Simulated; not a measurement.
# How the atoms sit in LiTiO₂

LiTiO₂ in the tetragonal space group I4₁/amd, a = 4.069 Å and c = 8.500 Å. This is the relaxed structure, by PBE.

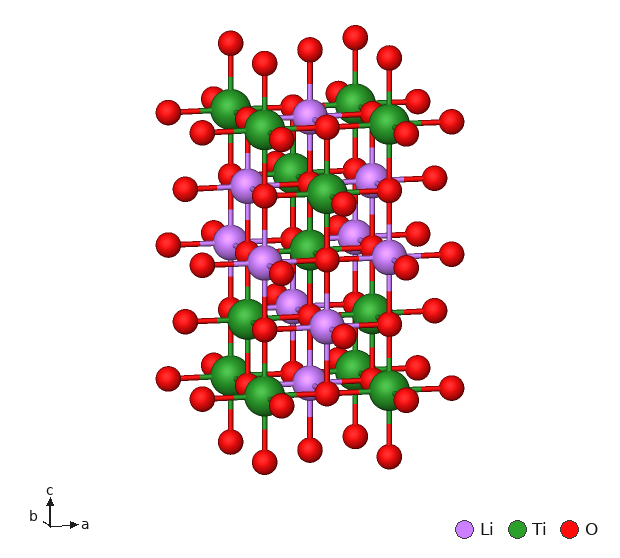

Atoms beyond the cell are drawn where they complete the neighbours of those inside.

**By how many O atoms is Li surrounded, and in which shape?** Six O, at the corners of an octahedron, 2.03–2.14 Å away.

**How many O atoms surround each Ti, and how are they arranged?** Six O, at the corners of an octahedron, 2.03–2.11 Å away.

**And seen from O: to which atoms is it bound?** To three Li and three Ti.

The structure is taken as given: this run doesn't tell whether it is the form that the compound takes at room conditions.

The run (cell relaxation, PBE, LiTiO2, 8 atoms, k-mesh 13×13×13, cutoff 420 eV) took 3.3 min on 1 thread of Arm Neoverse V2, shared host.
